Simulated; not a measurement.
## The energy per atom of Ca3Mn2O7 (Cmc2_1)

A reference phase for chemical potentials: Ca3Mn2O7 (Cmc2_1).

Method: plane-wave PAW DFT, r2SCAN; relaxation of a reference phase for chemical potentials; PAW set soft_1.

In doubt: warnings of the run leave room for a lower electronic state, so energies may not be the lowest and differences between runs may mislead.

### Step 1. Starting point

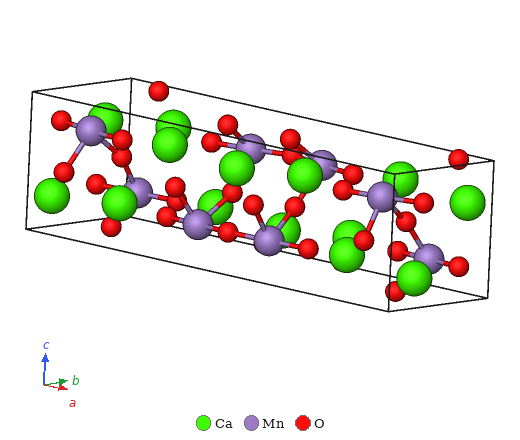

The starting structure, seen slightly off an axis (calcium green, manganese light purple, oxygen red). This picture shows the conventional cell, with its axes. Some periodic images of atoms are drawn too.

### Step 2. Reference phase

Cell and atoms are relaxed together, until forces and stress fall under their thresholds.

The input, r2scan/input.yaml:

```yaml
crystal:
  lattice:
    - [9.6743207, -2.6244044, 0.0]
    - [9.6743207, 2.6244044, 0.0]
    - [0.0, 0.0, 5.2531559]
  atoms:
    - { symbol: Ca, position: [0.75267225, 0.24732775, 0.21803218] }
    - { symbol: Ca, position: [0.24732775, 0.75267225, 0.71803218] }
    - { symbol: Ca, position: [0.56833738, 0.05878128, 0.27662543] }
    - { symbol: Ca, position: [0.05878128, 0.56833738, 0.77662543] }
    - { symbol: Ca, position: [0.43166262, 0.94121872, 0.77662543] }
    - { symbol: Ca, position: [0.94121872, 0.43166262, 0.27662543] }
    - { symbol: Mn, position: [0.1519414, 0.65186433, 0.25011485], spin: 4.0 }
    - { symbol: Mn, position: [0.65186433, 0.1519414, 0.75011485], spin: 4.0 }
    - { symbol: Mn, position: [0.8480586, 0.34813567, 0.75011485], spin: 4.0 }
    - { symbol: Mn, position: [0.34813567, 0.8480586, 0.25011485], spin: 4.0 }
    - { symbol: O, position: [0.30707544, 0.69292456, 0.25949408] }
    - { symbol: O, position: [0.69292456, 0.30707544, 0.75949408] }
    - { symbol: O, position: [0.04760796, 0.12487299, 0.46135447] }
    - { symbol: O, position: [0.12487299, 0.04760796, 0.96135447] }
    - { symbol: O, position: [0.95239204, 0.87512701, 0.96135447] }
    - { symbol: O, position: [0.87512701, 0.95239204, 0.46135447] }
    - { symbol: O, position: [0.57003815, 0.64534358, 0.53744926] }
    - { symbol: O, position: [0.64534358, 0.57003815, 0.03744926] }
    - { symbol: O, position: [0.42996185, 0.35465642, 0.03744926] }
    - { symbol: O, position: [0.35465642, 0.42996185, 0.53744926] }
    - { symbol: O, position: [0.40471927, 0.98577727, 0.24571205] }
    - { symbol: O, position: [0.98577727, 0.40471927, 0.74571205] }
    - { symbol: O, position: [0.59528073, 0.01422273, 0.74571205] }
    - { symbol: O, position: [0.01422273, 0.59528073, 0.24571205] }
magnetization:
  spin_polarized: true
basis:
  ecutwfc: 500
  xc_grid: 2
hamiltonian:
  xc: r2scan
  pseudopotentials: { kind: paw, paw: { folder: soft_1 } }
kpoints:
  mp_grid: { grid: [5, 5, 5] }
scf:
  occupations: { method: fermi_dirac, width: 0.01 }
  max_iter: 150
output:
  forces: true
  stress: true
relax:
  f_tol: 0.01
  max_steps: 60
  cell: {}
checkpoint:
  write: "../r2scan.run"
  compress: false
  write_wavefunctions: false
  write_every: 100000
```

Run with:

```console
$ dft run input.yaml --threads 4 --pin off --max-ram 6594MiB --backend cpu --events-out ev --progress --plain --runs-dir out
```

Numbers of over 12 decimals in the logs are rounded to 6 here.

The program printed:

```text
[... repeated set-up lines and file paths are left out, and long positions are rounded to six places ...]
Engine: dft, aarch64-unknown-linux-gnu
Pseudopotentials: kind: paw
Pseudopotential: Ca, paw, valence charge 10, recommended cutoff 500 eV (meta_gga), soft_1/Ca.paw
Pseudopotential: Mn, paw, valence charge 15, recommended cutoff 500 eV (meta_gga), soft_1/Mn.paw
Pseudopotential: O, paw, valence charge 6, recommended cutoff 500 eV (meta_gga), soft_1/O.paw
Functional definition: r2SCAN
  parameter k0 = 0.174
  parameter k1 = 0.065
  parameter a1 = 4.9479
  exchange = r2scan_x(k0 = k0, k1 = k1, a1 = a1)
  correlation = r2scan_c
Crystal: 24 atoms, lattice volume = 266.748 Å³
Basis set: ecut = 500 eV, 6841 PW (Γ), exchange–correlation on 150×150×80 points (8 copies of the dense FFT grid, shifted against one another)
Bands: 134, of which v1, the nominal top of the filled ones, is band 102 counted from 1 (101 counted from 0)
Symmetry: 4 space group operations
Space group: Cmc21 (ITA 36), of the structure as read, at distance tolerance 6.4e-5 Å
Magnetic group: BNS 36.172 (UNI 270), of the structure as read, at distance tolerance 6.4e-5 Å
k-points: 27 of 125 (time reversal used)
Non-local potential: Ca, projectors of the file, l = 0: 3, l = 1: 2, l = 2: 2
Non-local potential: Mn, projectors of the file, l = 0: 3, l = 1: 2, l = 2: 3, l = 3: 1
Non-local potential: O, projectors of the file, l = 0: 2, l = 1: 2, l = 2: 1
PAW form: soft (Blöchl's): semilocal exchange-correlation on the pseudo side does not see the compensation charge
PAW frozen core: Ca, regenerated for the run's functional (the file was generated under x = pbe(κ = 0.804, μ = 0.219515), c = pbe(β = 0.066725))
PAW frozen core: Mn, regenerated for the run's functional (the file was generated under x = pbe(κ = 0.804, μ = 0.219515), c = pbe(β = 0.066725))
PAW frozen core: O, regenerated for the run's functional (the file was generated under x = pbe(κ = 0.804, μ = 0.219515), c = pbe(β = 0.066725))
PAW one-centre angular grid: Ca, 302 points (default); XC on 160 Gauss nodes
PAW one-centre angular grid: Mn, 590 points (default); XC on 160 Gauss nodes
PAW one-centre angular grid: O, 302 points (default); XC on 160 Gauss nodes
Initial density: superposition of atomic densities (chi_scale 0.1, normalization cell, long waves kept (reshape's long-wave potential 0.63 eV rms))
Starting moments: Σ|m| = 16 μB on 4 of 24 sites
Initial wavefunctions: pseudopotential atomic-orbital guess
Functional: x = r2scan, c = r2scan; τ floored in thin density (d = 2e-4 eV/Å³)
SCF iter   1: F=—  HF=-34533.525654 eV  |F-HF|=—  |Δ(HF+E_count)|=         —  Δρ=4.78e-2 (↑4.78e-2 ↓3.57e-2)  dr2=1.85e1  dr2_τ=2.29e-1  dr2_m=1.39e0  M=12.000 μB ∫|m|=14.486 μB  β_m=1.00  ethr=3.10e-3  ⟨swp⟩=7.1  Hψ=31301  notcnv=0  defer=467
Mixer restart at iter 1: flushing history
preconditioner: auto → Kerker (q_TF=auto, 2.609 Å⁻¹)  [metal: Δε(μ)=0.012 eV  Ē_g=14.809 eV  σ=0.010 eV  W_gap=0.28  n_scr=74 (ndim 8)  ℏωp=28.8 eV  f_vac=0.000  D(μ)=1.87/eV (n_scr^D=2)]
spin=Collinear: Kerker preconditioning applied to the charge; magnetization (m = ρ↑ − ρ↓) channel mixes plain (no charge-response kernel on spin).
SCF iter   2: F=—  HF=-34534.726841 eV  |F-HF|=—  |Δ(HF+E_count)|=    1.20e0  Δρ=2.46e-2 (↑2.46e-2 ↓2.37e-2)  dr2=1.00e1  dr2_τ=6.09e-2  dr2_m=5.54e-2  M=12.000 μB ∫|m|=14.225 μB  β_m=0.59  ethr=3.10e-3  ⟨swp⟩=2.5  Hψ=14470  notcnv=0  defer=1136  κ⁻¹=1.0e0(r=1)
SCF iter   3: F=—  HF=-34533.848633 eV  |F-HF|=—  |Δ(HF+E_count)|=   8.78e-1  Δρ=1.69e-2 (↑1.42e-2 ↓1.69e-2)  dr2=2.72e0  dr2_τ=2.42e-2  dr2_m=2.12e-1  M=12.000 μB ∫|m|=13.756 μB  β_m=1.00  ethr=3.10e-3  ⟨swp⟩=2.0  Hψ=11695  notcnv=0  defer=1136  κ⁻¹=1.3e-1(r=2)
SCF iter   4: F=—  HF=-34534.899765 eV  |F-HF|=—  |Δ(HF+E_count)|=    1.05e0  Δρ=6.89e-3 (↑6.05e-3 ↓6.89e-3)  dr2=3.12e-1  dr2_τ=6.34e-3  dr2_m=1.24e-2  M=12.000 μB ∫|m|=13.224 μB  β_m=1.00  ethr=1.33e-3  ⟨swp⟩=2.4  Hψ=13805  notcnv=0  defer=1072  κ⁻¹=2.7e-2(r=3)
SCF iter   5: F=—  HF=-34535.025803 eV  |F-HF|=—  |Δ(HF+E_count)|=   1.26e-1  Δρ=4.08e-3 (↑3.80e-3 ↓4.08e-3)  dr2=1.15e-1  dr2_τ=2.35e-3  dr2_m=2.96e-3  M=12.000 μB ∫|m|=13.070 μB  β_m=1.00  ethr=1.53e-4  ⟨swp⟩=2.9  Hψ=12725  notcnv=0  defer=1072  κ⁻¹=7.3e-3(r=4)
SCF iter   6: F=—  HF=-34535.138008 eV  |F-HF|=—  |Δ(HF+E_count)|=         —  Δρ=2.31e-3 (↑1.98e-3 ↓2.31e-3)  dr2=2.61e-2  dr2_τ=5.40e-4  dr2_m=3.71e-3  M=12.000 μB ∫|m|=12.863 μB  β_m=1.00  ethr=5.63e-5  ⟨swp⟩=2.0  Hψ=10482  notcnv=0  defer=1072
Mixer restart at iter 6: flushing history
SCF iter   7: F=—  HF=-34535.144447 eV  |F-HF|=—  |Δ(HF+E_count)|=   6.44e-3  Δρ=1.45e-3 (↑1.36e-3 ↓1.45e-3)  dr2=1.56e-2  dr2_τ=2.62e-4  dr2_m=6.03e-4  M=12.000 μB ∫|m|=12.831 μB  β_m=1.00  ethr=1.28e-5  ⟨swp⟩=2.0  Hψ=7955  notcnv=0  defer=1072  κ⁻¹=1.0e0(r=1)
SCF iter   8: F=—  HF=-34535.161537 eV  |F-HF|=—  |Δ(HF+E_count)|=   1.71e-2  Δρ=5.52e-4 (↑5.52e-4 ↓5.42e-4)  dr2=3.11e-3  dr2_τ=4.47e-5  dr2_m=8.65e-6  M=12.000 μB ∫|m|=12.783 μB  β_m=1.00  ethr=7.63e-6  ⟨swp⟩=2.0  Hψ=13400  notcnv=0  defer=1072  κ⁻¹=6.3e-2(r=2)
[...]
relax step   5: F+E_penalty+E_count = -34535.17141435 eV  Δ(F+E_penalty+E_count) = +8.934e-4 eV  max|allowed force component| = 9.077e-3 eV/Å  Δτ_max = 0.0000 Å  P = +0.021 GPa  Ω = 265.703 Å³  stress off target by 3.52e-2 GPa  SCF on the basis re-selected at this cell (its energy is not comparable with the rows above)  (11 SCF iters)
basis re-selected at this cell: Δ(F+E_penalty+E_count) = +8.934e-4 eV, ΔP = +0.001 GPa vs the last step (what re-selecting the basis moved, of the pressure what is left beyond the Pulay correction that the steps carried, after the strain that the cell walked [...]
WARN: an SCF from antiferromagnetic starting moments (0.00, 0.00, 0.00, 0.00, 0.00, 0.00, -4.00, 4.00, -4.00, 4.00, 0.00, 0.00, 0.00, 0.00, 0.00, 0.00, 0.00, 0.00, 0.00, 0.00, 0.00, 0.00, 0.00, 0.00 Bohr magnetons, atom by atom) was not made, by what the run [...]
SCF converged after 11 iterations
Stability not checked: this state was not tested for a lower state beside it, because the mixer in use, unlike msr1, does not test its closes by its own steps (another_mixer; see scf.mixing.algorithm and scf.lower_state_search)
Magnetization: 12.0000 μB (108.0000 up, 96.0000 down)
Absolute magnetization: 12.8278 μB (∫|ρ↑−ρ↓|, with the PAW one-centre terms)
Spin contamination: 0.1652 ħ² per cell (⟨S²⟩ above its minimum at these occupations)
Per-site moments (μB) at R_I (Å): [(0.00489062, 0.965823), (0.00489062, 0.965823), (0.0026819, 0.936476), [... 21 left out ...]
Free energy (F): -34535.171414 eV
Harris-Foulkes:  -34535.171414 eV  (|F-HF|=1.02e-10)
Internal energy: -34535.171414 eV  (E = F + TS)
E sigma→0 (E₀):  -34535.171414 eV
Fermi energy:    9.678238 eV
--- Per-component energies (eV) ---
  E_band       = -1905.718350
  E_kinetic    = 5187.184551
  E_local      = -19387.264496  (includes V_loc(G=0)·N_el)
  E_nonlocal   = 3048.946705
  E_hartree    = 7322.843403
  E_xc         = -2191.323365
  E_vxc        = -3149.373836  (∫ρ·V_xc dr)
  E_paw        = -12853.809919  (= ΣΔE_a)
  E_vpaw       = -2451.452316  (= ΣTr[D̂ρ^β])
  E_aug_tail   = 0.004007  (compensation charges beyond the density's cutoff)
  E_vtau       = 200.549069  (kinetic-family band-sum trace: ∫τ·v_τ [+ j·A + Jᵃ·Aᵃ] dr)
  E_ewald      = -15658.848963
  E_core_change = -2.903339  (= ΣΔE_core)
  E_smearing   = -0.000000  (= −TS)
  E_closure    = -0.000000  (closes the sum)
  Σ components = -34535.171414   (vs F -34535.171414, Δ=0.00e0)
--- Forces (eV/Å), atoms counted from 1 ---
  atom   1  Ca    -0.00000000    -0.00393807    -0.00560114
  atom   2  Ca    -0.00000000     0.00393807    -0.00560114
  atom   3  Ca     0.00878853    -0.00078875     0.00411795
  atom   4  Ca     0.00878853     0.00078875     0.00411795
  atom   5  Ca    -0.00878853     0.00078875     0.00411795
  atom   6  Ca    -0.00878853    -0.00078875     0.00411795
  atom   7  Mn     0.00058699     0.00155381    -0.00354812
  atom   8  Mn     0.00058699    -0.00155381    -0.00354812
  atom   9  Mn    -0.00058699    -0.00155381    -0.00354812
  atom  10  Mn    -0.00058699     0.00155381    -0.00354812
  atom  11  O      0.00000000    -0.00691456     0.00263600
  atom  12  O      0.00000000     0.00691456     0.00263600
  atom  13  O      0.00122205    -0.00143453     0.00217725
  atom  14  O      0.00122205     0.00143453     0.00217725
  atom  15  O     -0.00122205     0.00143453     0.00217725
  atom  16  O     -0.00122205    -0.00143453     0.00217725
  atom  17  O      0.00383948    -0.00284997     0.00047223
  atom  18  O      0.00383948     0.00284997     0.00047223
  atom  19  O     -0.00383948     0.00284997     0.00047223
  atom  20  O     -0.00383948    -0.00284997     0.00047223
  atom  21  O     -0.00907695     0.00212282    -0.00132516
  atom  22  O     -0.00907695    -0.00212282    -0.00132516
  atom  23  O      0.00907695    -0.00212282    -0.00132516
  atom  24  O      0.00907695     0.00212282    -0.00132516
  max |Σ_I F_I| component: 1.65e-3 eV/Å
--- Stress (GPa, compression-positive) ---
        0.035233       0.000000       0.000000
        0.000000       0.032416       0.000000
        0.000000       0.000000      -0.005030
  P = ⅓ Tr σ = 0.0209 GPa (0.209 kbar)
--- Relaxed structure (4 steps of the walk, 4 accepted, 1 SCFs on fresh bases) ---
  F+E_penalty+E_count = -34535.17141435 eV   max|allowed force component| = 9.077e-3 eV/Å   (the final SCF, on the basis selected at the relaxed cell)
  cell:  # Å, volume = 265.7026 Å³
    - [9.661091, -2.620069, 0]
    - [9.661091, 2.620069, 0]
    - [0, 0, 5.248401]
  atoms:
    - { symbol: Ca, position: [0.752254, 0.247746, 0.217165] }
    - { symbol: Ca, position: [0.247746, 0.752254, 0.717165] }
    - { symbol: Ca, position: [0.568543, 0.058302, 0.277197] }
    - { symbol: Ca, position: [0.058302, 0.568543, 0.777197] }
    - { symbol: Ca, position: [0.431457, 0.941698, 0.777197] }
    - { symbol: Ca, position: [0.941698, 0.431457, 0.277197] }
    - { symbol: Mn, position: [0.152026, 0.651665, 0.250159] }
    - { symbol: Mn, position: [0.651665, 0.152026, 0.750159] }
    - { symbol: Mn, position: [0.847974, 0.348335, 0.750159] }
    - { symbol: Mn, position: [0.348335, 0.847974, 0.250159] }
    - { symbol: O, position: [0.307493, 0.692507, 0.259926] }
    - { symbol: O, position: [0.692507, 0.307493, 0.759926] }
    - { symbol: O, position: [0.046096, 0.126640, 0.459816] }
    - { symbol: O, position: [0.126640, 0.046096, 0.959816] }
    - { symbol: O, position: [0.953904, 0.873360, 0.959816] }
    - { symbol: O, position: [0.873360, 0.953904, 0.459816] }
    - { symbol: O, position: [0.568237, 0.647307, 0.539280] }
    - { symbol: O, position: [0.647307, 0.568237, 0.039280] }
    - { symbol: O, position: [0.431763, 0.352693, 0.039280] }
    - { symbol: O, position: [0.352693, 0.431763, 0.539280] }
    - { symbol: O, position: [0.404619, 0.986118, 0.245021] }
    - { symbol: O, position: [0.986118, 0.404619, 0.745021] }
    - { symbol: O, position: [0.595381, 0.013882, 0.745021] }
    - { symbol: O, position: [0.013882, 0.595381, 0.245021] }
```

The job ended after 11 min (4 threads of Arm Neoverse V2, shared host; peak memory 2.5 GiB; 45 min of CPU time).

Step by step:

| step | energy less that of the first step (eV) | largest force component (eV/Å) | pressure (GPa) | volume (Å³) |
| --- | --- | --- | --- | --- |
| 1 | 0.0000 | 0.0300 | -0.65 | 266.75 |
| 2 | -0.0041 | 0.0351 | -0.07 | 265.84 |
| 3 | -0.0050 | 0.0111 | 0.09 | 265.61 |
| 4 | -0.0051 | 0.0091 | 0.02 | 265.70 |
| 5* | -0.0042 | 0.0091 | 0.02 | 265.70 |

Relaxation steps marked * repeat the geometry before them on a plane-wave basis chosen anew for their cell, so energy and pressure can jump there.

The run keeps the 4 symmetry operations that it works with, so distortions that break them were not tested.

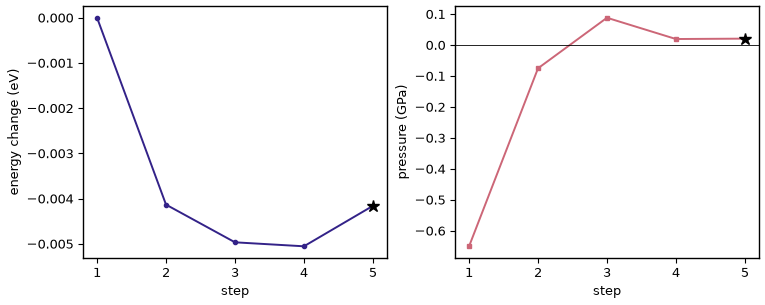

Energy and pressure along the relaxation. Stars mark steps on a basis chosen anew.

| conventional cell, symmetrised | before | after | change |
| --- | --- | --- | --- |
| a (Å) | 19.349 | 19.322 | -0.1 % |
| b (Å) | 5.249 | 5.240 | -0.2 % |
| c (Å) | 5.253 | 5.248 | -0.1 % |
| volume (Å³/atom) | 11.11 | 11.07 | -0.4 % |

The atoms that moved most (Å, as changes of fractional coordinates times the final cell):

| atom | dx | dy | dz | length |
| --- | --- | --- | --- | --- |
| O17 | 0.002 | 0.010 | 0.010 | 0.014 |
| O18 | 0.002 | -0.010 | 0.010 | 0.014 |
| O20 | -0.002 | 0.010 | 0.010 | 0.014 |
| O19 | -0.002 | -0.010 | 0.010 | 0.014 |
| O14 | 0.002 | -0.009 | -0.008 | 0.012 |
| O13 | 0.002 | 0.009 | -0.008 | 0.012 |
| O15 | -0.002 | -0.009 | -0.008 | 0.012 |
| O16 | -0.002 | 0.009 | -0.008 | 0.012 |

The relaxed structure:

```xyz
24
Lattice="9.6611 -2.6201 0.0000 9.6611 2.6201 0.0000 0.0000 0.0000 5.2484" Properties=species:S:1:pos:R:3 pbc="T T T"
Ca    9.6611   -1.3218    1.1398
Ca    9.6611    1.3218    3.7640
Ca    6.0560   -1.3369    1.4548
Ca    6.0560    1.3369    4.0790
Ca   13.2662    1.3369    4.0790
Ca   13.2662   -1.3369    1.4548
Mn    7.7645    1.3091    1.3129
Mn    7.7645   -1.3091    3.9371
Mn   11.5577   -1.3091    3.9371
Mn   11.5577    1.3091    1.3129
O     9.6611    1.0088    1.3642
O     9.6611   -1.0088    3.9884
O     1.6688    0.2110    2.4133
O     1.6688   -0.2110    5.0375
O    17.6534   -0.2110    5.0375
O    17.6534    0.2110    2.4133
O    11.7435    0.2072    2.8304
O    11.7435   -0.2072    0.2062
O     7.5787   -0.2072    0.2062
O     7.5787    0.2072    2.8304
O    13.4360    1.5236    1.2860
O    13.4360   -1.5236    3.9102
O     5.8861   -1.5236    3.9102
O     5.8861    1.5236    1.2860
```

Numbers from this step:

- total moment: 12 μB
- integral of the absolute spin density: 12.83 μB
- spin contamination: 0.1652
- energy per atom on the program's zero: -1438.9655 eV

Site moment by atom:

| atom | site moment (μB) |
| --- | --- |
| Ca1 | 0.00 |
| Ca2 | 0.00 |
| Ca3 | 0.00 |
| Ca4 | 0.00 |
| Ca5 | 0.00 |
| Ca6 | 0.00 |
| Mn7 | 2.46 |
| Mn8 | 2.46 |
| Mn9 | 2.46 |
| Mn10 | 2.46 |
| O11 | 0.07 |
| O12 | 0.07 |
| O13 | 0.05 |
| O14 | 0.05 |
| O15 | 0.05 |
| O16 | 0.05 |
| O17 | 0.05 |
| O18 | 0.05 |
| O19 | 0.05 |
| O20 | 0.05 |
| O21 | 0.02 |
| O22 | 0.02 |
| O23 | 0.02 |
| O24 | 0.02 |

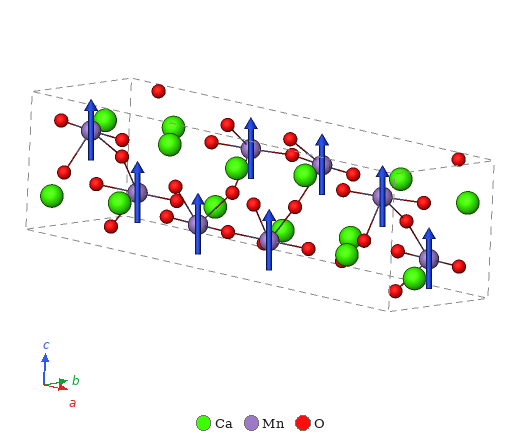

Site moment as arrows, the longest 2.46 μB. Up and down stand for the sign. Arrows give size and sign along the axis of quantisation, drawn up and down the page. Some periodic images of atoms are drawn too.

### Step 3. Outcome

```
formation energy from Ca (fcc), Mn (gamma-Mn, layered antiferromagnet) and O (O2 molecule) : -2.729 eV/atom
volume per atom, start and end                                                             : 11.11 and 11.07 Å³
cell vectors at the end, lengths                                                           : 10.010, 10.010, 5.248 Å
total moment per atom                                                                      : 0.50 μB
```

What this shows: The cell shrank by 0.4 % in volume. From the first step to the last the energy fell by 0.004 eV, across changes of basis, and the largest move was 0.014 Å (O17 and 3 other atoms alike). The energy per atom is on the program's own zero and has a meaning only in differences between runs alike. One magnetic start was tried, so a lower magnetic order may exist.

[Logs are printed without paths, hosts, clocks, repeated set-up lines and the standing remarks that a program may print on its own settings, such as how far it seeks lower states.]

[Elemental Th, Pa, Ac and Ra were run at their measured lattice, without relaxation.]

[Hosts, paths, dates, database ids (printed as entryN), source tags and the programs' standing remarks are cut or masked in the printed files.]
